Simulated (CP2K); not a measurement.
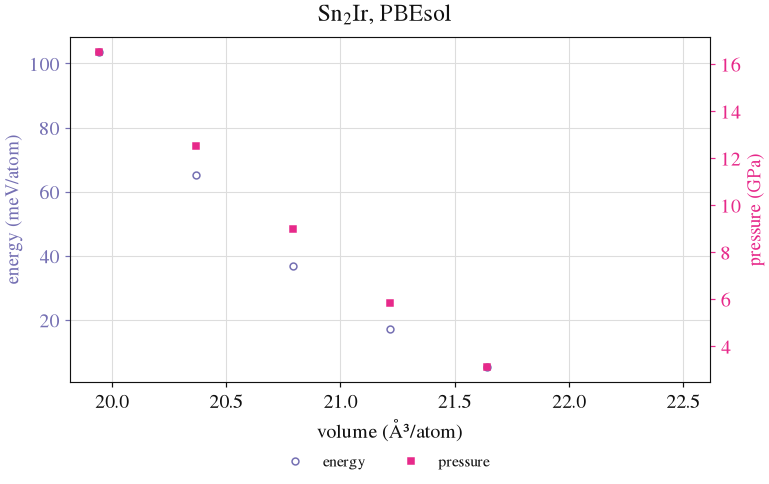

The picture above shows the energy and pressure against volume for Sn₂Ir, space group Fm-3m (No. 225).

Starting cell:
```xyz
3
Lattice="4.4816 0.0000 0.0000 2.2408 3.8812 0.0000 2.2408 1.2937 3.6592" Properties=species:S:1:pos:R:3 pbc="T T T"
Ir    0.0000    0.0000    0.0000
Sn    6.7225    3.8812    2.7444
Sn    2.2408    1.2937    0.9148
```

Calculation (CP2K 2026.2): DFT in Gaussian orbitals with a plane-wave density, no spin polarisation; energies at scaled volumes of the given cell, shape and fractions fixed, counted from the fit's minimum, third-order Birch-Murnaghan fit. Level: PBEsol.

```
         setting                                                                                                                         value
          k mesh                                                                                                                         7×7×7
     occupations                                                                                                                   Fermi–Dirac
  smearing width                                                                                                                       0.05 eV
      potentials                                                                                                   GTH PBE with UZH TZVP basis
  density cutoff                                                                                                                       6123 eV
program settings  ngrids 4, basis sets Ir TZVP-MOLOPT-PBE-GTH-q17, basis sets Sn TZVP-MOLOPT-PBE-GTH-q4, cutoff ry 450 Ry, rel cutoff ry 60 Ry
```

The points at volume 22.07 Å³/atom and 22.49 Å³/atom are left out of the plot. What values does the calculation give there?

```tsv
volume (Å³/atom)	energy (meV/atom)	pressure (GPa)
22.07	0	0.75
22.49	1	-1.34
```

Timing: the PBEsol equation of state behind this (3 atoms in its input) took 10 min of wall time on one thread of Intel Xeon Platinum 8488C (Sapphire Rapids). The host was shared, so the time is rough.
